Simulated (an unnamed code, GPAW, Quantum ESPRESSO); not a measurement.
# Bands by layer and vacuum level of the (100) face of CsCl-type TiAl (6-atom slab), part 6 of 7

Wanted: the bands by layer, the work function or ionisation potential, and valence spectra of the (100) face of CsCl-type TiAl (6-atom slab).

unnamed code, Quantum ESPRESSO 7.5 and GPAW 26.7.0; DFT, LDA, plane-wave PAW, default files, scalar-relativistic (the session's first sound run).

So far, work function, upper face (eV): step 3 (relaxing the atoms, LDA) 4.16; step 4 (layer-resolved bands, DOS and potential, LDA) 4.16; step 6 (Quantum ESPRESSO: planar potential) 4.17.

## (8) Quantum ESPRESSO: bands

Level of this step: DFT, LDA, plane waves, ultrasoft GBRV pseudopotentials, scalar-relativistic (Quantum ESPRESSO).

The bands are solved at chosen points on the fixed potential, and their plane-wave coefficients give each state's share by layer.

bands.in

```
&control
  calculation = 'bands'
  prefix = 'pes'
  outdir = './tmp'
  pseudo_dir = './pp'
  verbosity = 'high'
  tefield = .true.
  dipfield = .true.
/
&system
  ibrav = 0
  nat = 6
  ntyp = 2
  ecutwfc = 40.0
  ecutrho = 200.0
  occupations = 'smearing'
  nbnd = 31
  smearing = 'fd'
  degauss = 0.00367
  edir = 3
  emaxpos = 0.98
  eopreg = 0.04
  eamp = 0.0
/
&electrons
  conv_thr = 6e-09
  mixing_beta = 0.3
  electron_maxstep = 120
  mixing_mode = 'local-TF'
  diago_full_acc = .true.
/
ATOMIC_SPECIES
Ti 47.8670 ti_lda_v1.4.uspp.F.UPF
Al 26.9815 al_lda_v1.uspp.F.UPF
CELL_PARAMETERS angstrom
 3.179064000 0.000000000 0.000000000
 0.000000000 3.179064000 0.000000000
 0.000000000 0.000000000 21.947660000
ATOMIC_POSITIONS crystal
Ti 1.000000000 1.000000000 0.667085756
Al 0.500000000 0.500000000 0.601664825
Ti 1.000000000 1.000000000 0.532983707
Al 0.500000000 0.500000000 0.463788121
Ti 1.000000000 1.000000000 0.391364364
Al 0.500000000 0.500000000 0.318940607
K_POINTS crystal
48
 0.50000000 0.50000000 0.00000000 1
 0.47500000 0.47500000 0.00000000 1
 0.45000000 0.45000000 0.00000000 1
 0.42500000 0.42500000 0.00000000 1
 0.40000000 0.40000000 0.00000000 1
 0.37500000 0.37500000 0.00000000 1
 ! [... 40 more points ...]
 0.50000000 0.42857143 0.00000000 1
 0.50000000 0.46428571 0.00000000 1
```

Launch:

```console
$ OMP_NUM_THREADS=1 mpirun -n 8 pw.x -nk 8 -in bands.in > bands.out
```

Log:

```text
[banner, memory and clock lines left out]
Program PWSCF v.7.5 starts

          URL

     Presently no symmetry can be used with electric field

     Atomic positions and unit cell read from directory:
     ./tmp/pes.save/

     G-vector sticks info

     bravais-lattice index     =            0
     lattice parameter (alat)  =       6.0076  a.u.
     unit-cell volume          =    1496.8675 (a.u.)^3
     number of atoms/cell      =            6
     number of atomic types    =            2
     number of electrons       =        45.00
     number of Kohn-Sham states=           31
     kinetic-energy cutoff     =      40.0000  Ry
     charge density cutoff     =     200.0000  Ry
     Exchange-correlation= SLA  PZ   NOGX NOGC
                           (   1   1   0   0   0   0   0)

     celldm(1)=   6.007560  celldm(2)=   0.000000  celldm(3)=   0.000000
     celldm(4)=   0.000000  celldm(5)=   0.000000  celldm(6)=   0.000000

     crystal axes: (cart. coord. in units of alat)
               a(1) = (   1.000000   0.000000   0.000000 )
               a(2) = (   0.000000   1.000000   0.000000 )
               a(3) = (   0.000000   0.000000   6.903812 )

     reciprocal axes: (cart. coord. in units 2 pi/alat)
               b(1) = (  1.000000  0.000000  0.000000 )
               b(2) = (  0.000000  1.000000  0.000000 )
               b(3) = (  0.000000  0.000000  0.144848 )

     PseudoPot. # 1 for Ti read from file:
     ./pp/ti_lda_v1.4.uspp.F.UPF
     Pseudo is Ultrasoft + core correction, Zval = 12.0
     Generated by new atomic code, or converted to UPF format
     Using radial grid of  851 points,  6 beta functions with:
                l(1) =   0
                l(2) =   0
                l(3) =   1
                l(4) =   1
                l(5) =   2
                l(6) =   2
     Q(r) pseudized with  6 coefficients,  rinner =    1.000   1.000   1.000
                                                       1.000   1.000

     PseudoPot. # 2 for Al read from file:
     ./pp/al_lda_v1.uspp.F.UPF
     Pseudo is Ultrasoft + core correction, Zval =  3.0
     Generated by new atomic code, or converted to UPF format
     Using radial grid of  893 points,  3 beta functions with:
                l(1) =   0
                l(2) =   1
                l(3) =   2
     Q(r) pseudized with  8 coefficients,  rinner =    0.900   0.900   0.900
                                                       0.900   0.900

     atomic species   valence    mass     pseudopotential
     Ti               12.00    47.86700     Ti( 1.00)
     Al                3.00    26.98150     Al( 1.00)

     No symmetry found

                                    s                        frac. trans.

      isym =  1     identity

 cryst.   s( 1) = (     1          0          0      )
                  (     0          1          0      )
                  (     0          0          1      )

 cart.    s( 1) = (  1.0000000  0.0000000  0.0000000 )
                  (  0.0000000  1.0000000  0.0000000 )
                  (  0.0000000  0.0000000  1.0000000 )

   Cartesian axes

     site n.     atom                  positions (alat units)
         1        Ti     tau(   1) = (   1.0000000   1.0000000   4.6054346  )
         2        Al     tau(   2) = (   0.5000000   0.5000000   4.1537808  )
         3        Ti     tau(   3) = (   1.0000000   1.0000000   3.6796193  )
         4        Al     tau(   4) = (   0.5000000   0.5000000   3.2019060  )
         5        Ti     tau(   5) = (   1.0000000   1.0000000   2.7019060  )
         6        Al     tau(   6) = (   0.5000000   0.5000000   2.2019060  )

   Crystallographic axes

     site n.     atom                  positions (cryst. coord.)
         1        Ti     tau(   1) = (  1.0000000  1.0000000  0.6670858  )
         2        Al     tau(   2) = (  0.5000000  0.5000000  0.6016648  )
         3        Ti     tau(   3) = (  1.0000000  1.0000000  0.5329837  )
         4        Al     tau(   4) = (  0.5000000  0.5000000  0.4637881  )
         5        Ti     tau(   5) = (  1.0000000  1.0000000  0.3913644  )
         6        Al     tau(   6) = (  0.5000000  0.5000000  0.3189406  )

     number of k points=    48  Fermi-Dirac smearing, width (Ry)=  0.0037
                       cart. coord. in units 2pi/alat
        k(    1) = (   0.5000000   0.5000000   0.0000000), wk =   0.0416667
        k(    2) = (   0.4750000   0.4750000   0.0000000), wk =   0.0416667
        k(    3) = (   0.4500000   0.4500000   0.0000000), wk =   0.0416667
        k(    4) = (   0.4250000   0.4250000   0.0000000), wk =   0.0416667
        k(    5) = (   0.4000000   0.4000000   0.0000000), wk =   0.0416667
        k(    6) = (   0.3750000   0.3750000   0.0000000), wk =   0.0416667
        k(    7) = (   0.3500000   0.3500000   0.0000000), wk =   0.0416667
        k(    8) = (   0.3250000   0.3250000   0.0000000), wk =   0.0416667
        k(    9) = (   0.3000000   0.3000000   0.0000000), wk =   0.0416667
        k(   10) = (   0.2750000   0.2750000   0.0000000), wk =   0.0416667
        k(   11) = (   0.2500000   0.2500000   0.0000000), wk =   0.0416667
        k(   12) = (   0.2250000   0.2250000   0.0000000), wk =   0.0416667
        k(   13) = (   0.2000000   0.2000000   0.0000000), wk =   0.0416667
        k(   14) = (   0.1750000   0.1750000   0.0000000), wk =   0.0416667
        k(   15) = (   0.1500000   0.1500000   0.0000000), wk =   0.0416667
        k(   16) = (   0.1250000   0.1250000   0.0000000), wk =   0.0416667
[...]
cryst. coord.
[...]
k(   41) = (   0.5000000   0.2142857   0.0000000), wk =   0.0416667
        k(   42) = (   0.5000000   0.2500000   0.0000000), wk =   0.0416667
        k(   43) = (   0.5000000   0.2857143   0.0000000), wk =   0.0416667
        k(   44) = (   0.5000000   0.3214286   0.0000000), wk =   0.0416667
        k(   45) = (   0.5000000   0.3571429   0.0000000), wk =   0.0416667
        k(   46) = (   0.5000000   0.3928571   0.0000000), wk =   0.0416667
        k(   47) = (   0.5000000   0.4285714   0.0000000), wk =   0.0416667
        k(   48) = (   0.5000000   0.4642857   0.0000000), wk =   0.0416667

     Dense  grid:    71563 G-vectors     FFT dimensions: (  27,  27, 192)

     Smooth grid:    51031 G-vectors     FFT dimensions: (  25,  25, 180)

     Check: negative core charge=   -0.000002

     The potential is recalculated from file :
     ./tmp/pes.save/charge-density

     negative rho (up, down):  5.412E-03 0.000E+00

     Adding external electric field

     Computed dipole along edir(3) :
        Elec. dipole          0.2619 Ry au,          0.6657 Debye
        Ion. dipole           0.2613 Ry au,          0.6641 Debye
        Dipole               -0.0774 Ry au,         -0.1969 Debye
        Dipole field         -0.0007 Ry au,

        Potential amp.        0.0518 Ry
        Total length         39.8161 bohr

     Starting wfcs are   42 randomized atomic wfcs

     Band Structure Calculation
     Davidson diagonalization with overlap

     Computing kpt #:     1  of     6 on this pool

     Computing kpt #:     2  of     6 on this pool

     Computing kpt #:     3  of     6 on this pool

     Computing kpt #:     4  of     6 on this pool

     Computing kpt #:     5  of     6 on this pool

     Computing kpt #:     6  of     6 on this pool

     ethr =  1.33E-11,  avg # of iterations = 67.5

     End of band structure calculation

          k = 0.5000 0.5000 0.0000 (  6392 PWs)   bands (ev):

   -53.6462 -53.5504 -53.2986 -30.2924 -30.2924 -30.2903 -30.2065 -30.2065
   -30.2065 -30.0219 -30.0219 -29.8581  -2.1339  -1.2415  -0.2115  -0.2115
     0.1290   0.2481   0.2481   1.2324   1.2324   1.7433   3.0125   3.1230
     3.7573   3.7573   4.5581   4.5581   4.8000   5.2812   5.4486

          k = 0.4750 0.4750 0.0000 (  6432 PWs)   bands (ev):

   -53.6464 -53.5506 -53.2988 -30.2919 -30.2915 -30.2903 -30.2067 -30.2057
   -30.2056 -30.0211 -30.0210 -29.8584  -2.1524  -1.2656  -0.2847  -0.1992
     0.1815   0.2327   0.2567   1.1309   1.2397   1.8248   3.0200   3.1794
     3.7509   3.7580   4.4973   4.5165   4.7918   5.3086   5.3401

          k = 0.4500 0.4500 0.0000 (  6454 PWs)   bands (ev):

   -53.6469 -53.5511 -53.2993 -30.2917 -30.2889 -30.2888 -30.2074 -30.2033
   -30.2029 -30.0187 -30.0182 -29.8590  -2.2131  -1.3423  -0.4332  -0.1623
     0.1361   0.2823   0.3402   0.9298   1.2617   1.9811   3.0368   3.3256
     3.7326   3.7602   4.3488   4.4086   4.7445   5.0820   5.3402

          k = 0.4250 0.4250 0.0000 (  6448 PWs)   bands (ev):

   -53.6478 -53.5520 -53.3003 -30.2926 -30.2851 -30.2847 -30.2086 -30.1994
   -30.1985 -30.0147 -30.0137 -29.8601  -2.3274  -1.4790  -0.6108  -0.1013
     0.0695   0.3241   0.4885   0.7342   1.2977   2.1410   3.0560   3.5031
     3.7056   3.7638   4.1547   4.2648   4.6425   4.7998   4.9849

          k = 0.4000 0.4000 0.0000 (  6462 PWs)   bands (ev):

   -53.6490 -53.5532 -53.3015 -30.2941 -30.2798 -30.2789 -30.2101 -30.1940
   -30.1924 -30.0092 -30.0075 -29.8616  -2.5053  -1.6753  -0.8175  -0.0168
     0.0417   0.3811   0.5939   0.6488   1.3472   2.2827   3.0703   3.6264
     3.6893   3.7682   3.9355   4.1075   4.5171   4.5236   4.5762

          k = 0.3750 0.3750 0.0000 (  6448 PWs)   bands (ev):

   -53.6505 -53.5548 -53.3031 -30.2959 -30.2732 -30.2716 -30.2121 -30.1873
[...]
3.6762   3.7160   3.7701   3.9527   4.1814   4.2622   4.4670

          k = 0.3500 0.3500 0.0000 (  6438 PWs)   bands (ev):

[...]
3.5849   3.5967   3.7406   3.8319   3.8602   4.0255   4.5039

          k = 0.3250 0.3250 0.0000 (  6442 PWs)   bands (ev):

[...]
3.4139   3.5671   3.6281   3.6598   3.7353   3.8840   4.5697

          k = 0.3000 0.3000 0.0000 (  6412 PWs)   bands (ev):

[...]
3.2620   3.5022   3.5184   3.5527   3.6003   3.8853   4.6156

          k = 0.2750 0.2750 0.0000 (  6413 PWs)   bands (ev):

[...]
3.2046   3.3479   3.4158   3.4602   3.6232   3.9186   4.6257

          k = 0.2500 0.2500 0.0000 (  6391 PWs)   bands (ev):

[...]
3.1803   3.2154   3.3330   3.4577   3.6674   3.9657   4.5975

          k = 0.2250 0.2250 0.0000 (  6391 PWs)   bands (ev):

[...]
3.0508   3.2451   3.2805   3.5410   3.7251   4.0232   4.5334

          k = 0.2000 0.2000 0.0000 (  6373 PWs)   bands (ev):

[...]
3.1888   3.2588   3.3166   3.6863   3.7975   4.0887   4.4353

          k = 0.1750 0.1750 0.0000 (  6373 PWs)   bands (ev):

[...]
3.2677   3.3379   3.4691   3.8160   3.9181   4.1590   4.3109

          k = 0.1500 0.1500 0.0000 (  6385 PWs)   bands (ev):

[...]
3.3034   3.5248   3.6153   3.9041   4.0850   4.2070   4.2305

          k = 0.1250 0.1250 0.0000 (  6381 PWs)   bands (ev):

[...]
3.3586   3.6064   3.7716   3.9685   4.1653   4.2818   4.2994

[...]
k = 0.5000 0.2143 0.0000 (  6424 PWs)   bands (ev):

[...]
3.2597   3.3781   3.6891   3.9496   4.0206   4.1809   4.5579

          k = 0.5000 0.2500 0.0000 (  6444 PWs)   bands (ev):

[...]
3.2472   3.4410   3.7770   4.0227   4.0689   4.1555   4.8032

          k = 0.5000 0.2857 0.0000 (  6428 PWs)   bands (ev):

[...]
3.4251   3.5017   3.8358   3.9455   4.1573   4.2619   5.0495

          k = 0.5000 0.3214 0.0000 (  6432 PWs)   bands (ev):

[...]
3.5550   3.7024   3.8375   3.8854   4.3009   4.3382   5.2890

          k = 0.5000 0.3571 0.0000 (  6452 PWs)   bands (ev):

[...]
3.7604   3.7687   3.8183   4.1257   4.3995   4.4618   5.4751

          k = 0.5000 0.3929 0.0000 (  6432 PWs)   bands (ev):

[...]
-30.1888 -30.0247 -30.0037 -29.8601  -2.2835  -1.4388  -0.5720  -0.1897
    -0.1082   0.3313   0.5553   0.8293   1.2058   2.1454   3.0806   3.5021
     3.7215   3.7665   4.0406   4.4577   4.5264   4.6229   5.4909

          k = 0.5000 0.4286 0.0000 (  6444 PWs)   bands (ev):

   -53.6469 -53.5511 -53.2993 -30.2935 -30.2913 -30.2845 -30.2077 -30.2074
   -30.1985 -30.0232 -30.0137 -29.8590  -2.2043  -1.3339  -0.4137  -0.1993
     0.0836   0.2689   0.3847   0.9887   1.2004   1.9868   3.0458   3.3280
     3.7349   3.7600   4.2744   4.5093   4.7268   4.9573   5.3945

          k = 0.5000 0.4643 0.0000 (  6428 PWs)   bands (ev):

   -53.6464 -53.5506 -53.2988 -30.2927 -30.2910 -30.2899 -30.2068 -30.2067
   -30.2045 -30.0223 -30.0198 -29.8584  -2.1521  -1.2653  -0.2785  -0.2081
     0.1907   0.2064   0.2736   1.1484   1.2201   1.8270   3.0212   3.1801
     3.7511   3.7578   4.4707   4.5452   4.7890   5.3105   5.3170

     XML data file, pseudopotentials, collected wavefunctions

```

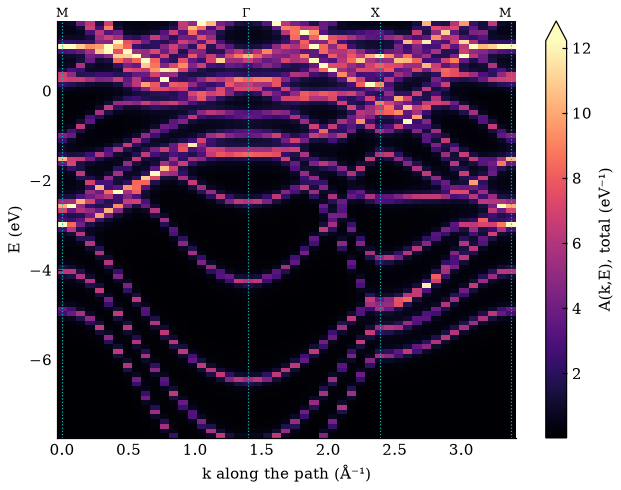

A(k,E), total over k along the path and E. Zero: Fermi level.

Peaks of A(k,E) at the labelled points: for each region the eleven nearest the zero at most, each over 6 % of that point's highest, and the highest may be left out; weight and spread sum the levels within three half widths or 0.3 eV, so near peaks share levels. Peaks of the spectral function, the first 40 of 108 rows:

```tsv
point	weight on	E (eV)	A (1/eV)	weight near the peak	rms spread of levels (eV)
M	total	-2.66	8.488	3	0.056
M	total	-2.54	13.9	3	0.056
M	total	-1.56	12.66	2	0
M	total	-1.04	6.536	1	0
M	total	0.24	7.394	2	0.055
M	total	0.34	7.519	2	0.055
M	total	0.98	12.54	2	0
M	top	-4.02	1.142	0.178	0
M	top	-3	5.138	0.782	0
M	top	-2.66	5.785	1.619	0.06
M	top	-2.54	6.202	1.619	0.06
M	top	-1.04	2.299	0.358	0
M	top	0.22	3.082	0.51	0.026
M	top	0.98	8.187	1.316	0
M	middle	-4.02	1.445	0.226	0
M	middle	-3	6.555	1.018	0
M	middle	-2.54	5.537	1.011	0.046
M	middle	-1.56	1.565	0.24	0
M	middle	-1.04	3.263	0.508	0
M	middle	0.24	1.342	0.351	0.055
M	middle	0.34	1.306	0.351	0.055
M	middle	0.98	3.372	0.537	0
M	bottom	-4.02	3.734	0.596	0
M	bottom	-3	1.326	0.2	0
M	bottom	-2.54	2.16	0.371	0.039
M	bottom	-1.56	10.9	1.739	0
M	bottom	-1.04	0.974	0.134	0
M	bottom	0.24	3.103	1.138	0.05
M	bottom	0.34	5.451	1.138	0.05
M	bottom	0.98	0.977	0.146	0
Γ	total	-6.46	6.209	1	0
Γ	total	-4.26	6.345	1	0
Γ	total	-2.48	6.324	1	0
Γ	total	-1.38	10.72	2	0.023
Γ	total	-0.96	6.688	1	0
Γ	total	-0.54	6.65	1	0
Γ	total	0.06	7.734	3	0.073
Γ	total	0.2	13.38	3	0.073
Γ	total	0.64	7.768	3	0.077
Γ	total	0.8	13.49	3	0.077
```

Levels are drawn here with a half width of 0.05 eV, so heights of A(k,E) don't compare between steps with other widths.

[end of part 6 of 7]

[Logs are printed without paths, hosts, clocks, repeated set-up lines and the standing remarks that a program may print on its own settings, such as how far it seeks lower states.]

[Hosts, paths, dates, database ids (printed as entryN), source tags and the programs' standing remarks are cut or masked in the printed files.]

[Maps of the electrostatic potential energy from the unnamed code leave out the sawtooth potential of an applied field or a dipole correction, so their vacuum need not be flat; work functions include it.]
